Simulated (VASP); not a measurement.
# Density of states of Te

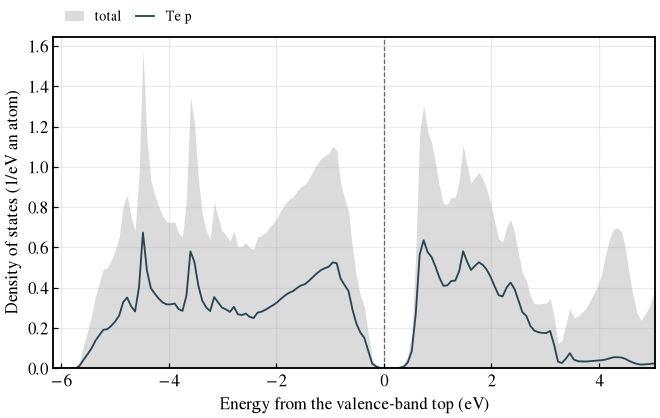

Te in the trigonal space group P3₁21; a = 4.392 Å and c = 6.005 Å. Computed with optB86b-vdW in VASP (9 × 9 × 6 k-points). The cell was relaxed with optB86b-vdW. Zero is the top of the valence band.

On the mesh of the run the filled and the empty states are 0.05 eV apart. From about −5.7 eV up to zero the filled states follow one another without a break and hold 4 electrons an atom; taken together they are mainly Te p (about 45 %). The run's other 2 electrons an atom lie deeper. In the first eV above the gap the states are mainly Te p (about 50 %). Gaps from optB86b-vdW tend to be too small. Just above the gap the states are so sparse that the curve seems empty up to about 0.4 eV. The curves by orbital and the shares of the total count only what lies inside spheres round the atoms; the rest lies between them. No spin–orbit coupling is included, which for Te changes the states noticeably.

Run time: 98 s on 2 MPI ranks of Intel Xeon Platinum 8488C (Sapphire Rapids), shared host (VASP, SCF and DOS, optB86b-vdW, Te, 3 atoms, k-mesh 9×9×6, cutoff 400 eV).
